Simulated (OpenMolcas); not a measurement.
## Multiconfigurational calculation for V⁴⁺

System: V⁴⁺, among 5 point charges of −2 e at 2.09 Å, square pyramid (C4v), axial distortion 1.09, whose field is part of the energies.
Method: state-averaged CASSCF, active space 1 electron in the shell 3d, basis ANO-RCC-VTZP, DKH2 scalar Hamiltonian, spin-orbit coupling by RASSI with atomic mean-field integrals (OpenMolcas).

The input:
```
&GATEWAY
Coord
1

V 0.0 0.0 0.0
Basis=ANO-RCC-VTZP
Group=NoSym
NoMove
AngMom=0.0 0.0 0.0
AMFI
XField
5 Angstrom 0
2.090000 0.000000 0.000000 -2.000000
0.000000 2.090000 0.000000 -2.000000
-2.090000 0.000000 0.000000 -2.000000
0.000000 -2.090000 0.000000 -2.000000
0.000000 0.000000 2.278100 -2.000000
&SEWARD
&RASSCF
FileOrb=start.orb
Symmetry=1
Spin=2
nActEl=1 0 0
Inactive=9
Ras2=5
CIRoot=5 5 1
SDav=5
CIMx=300
Iter=120 100
PrWF=0.3
OrbListing=Nothing
MaxOrb=0
>>> COPY $Project.JobIph JOB001
&RASSI
NrOfJobIphs=1 5
1 2 3 4 5
IphNames
JOB001
EJob
SpinOrbit
DIPRint=1.0
SOCoupling=1000.0
Subsets=2
Property=9
'ANGMOM' 1 'ANGMOM' 2 'ANGMOM' 3 'MLTPL  1' 1 'MLTPL  1' 2 'MLTPL  1' 3
'AMFI' 1 'AMFI' 2 'AMFI' 3
SOProperty=3
'ANGMOM' 1 'ANGMOM' 2 'ANGMOM' 3
```

The file start.orb holds starting orbitals from an earlier step. A driver script formed the levels outside the program, from RASSI's spin-orbit matrix and the active-space energies, averaged over the components of each term or state.

Hardware: 1 CPU thread, shared host.

Launched with:
```bash
OMP_NUM_THREADS=1 MOLCAS_MEM=1689 MOLCAS_PROJECT=a pymolcas a.inp > a.log  # once for each step of the input, in one work folder
```

The program's output (extracts):
```
--- SEWARD ---
Basis set label: V.ANO-RCC...6S5P3D2F1G.

      Electronic valence basis set:
      ------------------
      Associated Effective Charge  23.000000 au
      Associated Actual Charge     23.000000 au
      Nuclear Model: Point charge

      Shell  nPrim  nBasis  Cartesian Spherical Contaminant
         s      21       6        X
         p      15       5        X
         d      10       3                 X
         f       6       2                 X
         g       4       1                 X
                  Relativistic Douglas-Kroll-Hess integrals:
                    - DKH order of Hamiltonian: 2
                    - DKH order of Properties : 0
                  Atomic mean-field integrals
--- RASSCF ---
Wave function specifications:
      -----------------------------

      Number of closed shell electrons          18
      Number of electrons in active shells       1
      Max number of holes in RAS1 space          0
      Max nr of electrons in RAS3 space          0
      Number of inactive orbitals                9
      Number of active orbitals                  5
      Number of secondary orbitals              45
      Spin quantum number                      0.5
      State symmetry                             1
Orbital specifications:
      -----------------------

      Symmetry species                           1
                                                 a
      Frozen orbitals                            0
      Inactive orbitals                          9
      Active orbitals                            5
      RAS1 orbitals                              0
      RAS2 orbitals                              5
      RAS3 orbitals                              0
      Secondary orbitals                        45
      Deleted orbitals                           0
      Number of basis functions                 59
      Number of CSFs                             5
      Number of root(s) required                 5
      Iter CI   SX   CI       RASSCF       Energy    max ROT     max BLB   max BLB  Level Ln srch  Step   QN
          iter iter root      energy       change     param      element    value   shift minimum  type update
 Nr of preliminary CI iterations:   1
        1   1   13    0  -954.37258731    0.00E+00   3.03E-01*   8  22 1 -5.41E-01*  0.21   0.00    SX    NO
        2   1   13    0  -954.66215114   -2.90E-01*  1.49E-02    9  26 1 -8.66E-02*  0.36   0.00    SX    NO
        3   1   12    0  -954.66736119   -5.21E-03* -4.77E-03    8  19 1  8.36E-03*  0.35   0.00    SX    NO
        4   1   10    0  -954.66749561   -1.34E-04*  2.06E-03    6  17 1 -2.36E-03*  0.35   0.00    SX    NO
        5   1    9    0  -954.66749994   -4.33E-06*  1.14E-03    8  19 1  2.79E-04*  0.35   1.03    QN   YES
        6   1    8    0  -954.66750018   -2.37E-07*  4.15E-04    8  25 1  1.08E-04*  0.35   0.78    QN   YES
        7   1    7    0  -954.66750022   -3.79E-08*  2.00E-05    9  12 1  2.17E-05   0.35   0.93    QN   YES
        8   1    5    0  -954.66750022   -1.10E-09   6.07E-06    9  12 1  1.21E-05   0.35   1.08    QN   YES
      Convergence after  8 iterations
        9   1    5    0  -954.66750022   -8.52E-11   6.07E-06    9  12 1  3.40E-06   0.35   1.08    QN   YES
      Natural orbitals and occupation numbers for root  1
      sym 1:  -0.000000   0.000000   1.000000   0.000000   0.000000
      Natural orbitals and occupation numbers for root  2
      sym 1:  -0.000000   0.000000   0.000000   1.000000   0.000000
      Natural orbitals and occupation numbers for root  3
      sym 1:  -0.000000   1.000000   0.000000  -0.000000   0.000000
::    RASSCF root number  1 Total energy:   -954.68008018
::    RASSCF root number  2 Total energy:   -954.67836595
::    RASSCF root number  3 Total energy:   -954.67836595
::    RASSCF root number  4 Total energy:   -954.65740550
::    RASSCF root number  5 Total energy:   -954.64328350
--- RASSI ---
SPIN-FREE ENERGIES:
  (Shifted by EMIN (a.u.) =       -954.6800801806)

 SF State       Relative EMIN(au)   Rel lowest level(eV)    D:o, cm**(-1)      L_eff

     1             0.0000000000        0.0000000000              0.0000         2.0
     2             0.0017142263        0.0466464735            376.2292         2.0
     3             0.0017142263        0.0466464735            376.2292         2.0
     4             0.0226746810        0.6170095031           4976.5173         2.0
     5             0.0367966807        1.0012886906           8075.9379         2.0
     Dipole printing threshold changed to   1.00000000E+00

++ Dipole transition strengths (spin-free states):
   -----------------------------------------------
     for osc. strength at least  1.00000000E+00

  ( Max oscillator strength is only    3.3197441197366505E-007 )
--
Eigenvalues of complex Hamiltonian:
   -----------------------------------
  (Shifted by EMIN (a.u.) =       -954.6800801806)

 SO State       Relative EMIN(au)   Rel lowest level(eV)    D:o, cm**(-1)     J-value

     1            -0.0008937013        0.0000000000              0.0000         1.5
     2            -0.0008937013        0.0000000000              0.0000         1.5
     3             0.0020520636        0.0801583464            646.5207         2.4
     4             0.0020520636        0.0801583464            646.5207         2.4
     5             0.0022204228        0.0847396327            683.4712         1.9
     6             0.0022204228        0.0847396327            683.4712         1.9
     7             0.0226197677        0.6398340856           5160.6099         1.2
     8             0.0226197677        0.6398340856           5160.6099         1.2
     9             0.0369012614        1.0284533279           8295.0355         1.2
    10             0.0369012614        1.0284533279           8295.0355         1.2
Weights of the five most important spin-orbit-free states for each spin-orbit state.

 SO State  Total energy (au)           Spin-free states, spin, and weights
 -------------------------------------------------------------------------------------------------------
    1        -0.000894       1 0.5  0.6966    2 0.5  0.1517    3 0.5  0.1517    5 0.5  0.0000    4 0.5  0.0000
    2        -0.000894       1 0.5  0.6966    2 0.5  0.1517    3 0.5  0.1517    5 0.5  0.0000    4 0.5  0.0000
    3         0.002052       2 0.5  0.3483    3 0.5  0.3483    1 0.5  0.3034    4 0.5  0.0000    5 0.5  0.0000
    4         0.002052       3 0.5  0.3483    2 0.5  0.3483    1 0.5  0.3034    4 0.5  0.0000    5 0.5  0.0000
    5         0.002220       3 0.5  0.4989    2 0.5  0.4989    4 0.5  0.0015    5 0.5  0.0006    1 0.5  0.0000
    6         0.002220       2 0.5  0.4989    3 0.5  0.4989    4 0.5  0.0015    5 0.5  0.0006    1 0.5  0.0000
    7         0.022620       4 0.5  0.9924    5 0.5  0.0059    3 0.5  0.0008    2 0.5  0.0008    1 0.5  0.0000
    8         0.022620       4 0.5  0.9924    5 0.5  0.0059    3 0.5  0.0008    2 0.5  0.0008    1 0.5  0.0000
    9         0.036901       5 0.5  0.9935    4 0.5  0.0061    3 0.5  0.0002    2 0.5  0.0002    1 0.5  0.0000
   10         0.036901       5 0.5  0.9935    4 0.5  0.0061    3 0.5  0.0002    2 0.5  0.0002    1 0.5  0.0000
 -------------------------------------------------------------------------------------------------------
```

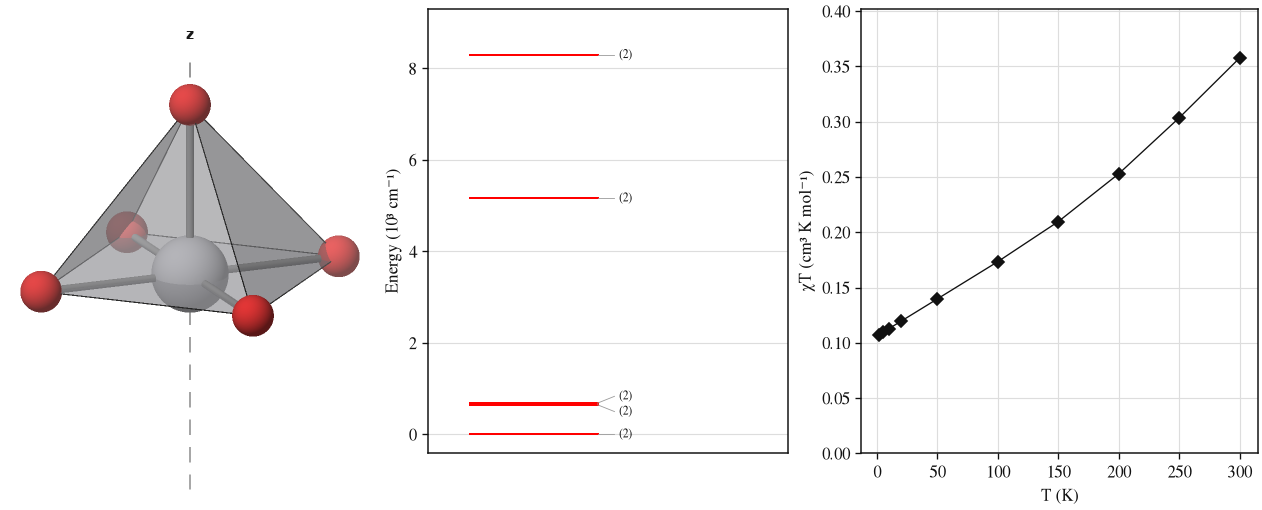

V⁴⁺ (3d) among 5 point charges of −2 e at 2.09 Å, arranged as: square pyramid (C4v), axial distortion 1.09, with its levels and susceptibility. Labels give the representation in O, Td, D4 or D3 as the site allows (double group for half-integer spin) where it could be assigned and, in brackets, the degeneracy; spin-free states, where drawn, share the zero of the spin-orbit levels. Powder susceptibility by Van Vleck's formula. The ground level is a Kramers doublet, 100 % from states of spin multiplicity 2. Its principal g values are 0.85, 0.85 and 1.39. The next level lies at 647 cm⁻¹. χT is 0.107 cm³ K mol⁻¹ at 2 K and 0.358 at 300 K, an effective moment of 1.69 μB.

Key numbers:

| quantity | value |
| --- | --- |
| outcome | converged |
| energy of the lowest spin-free term | −954.68008 hartree |
| energy of the lowest spin-orbit level | −954.68097 hartree |
| largest spread among components of a term | 0.0 cm⁻¹ |
| wall time | 1.7 s |

Remarks:

Limits: point charges lack covalency, field too small at true ligand charges.
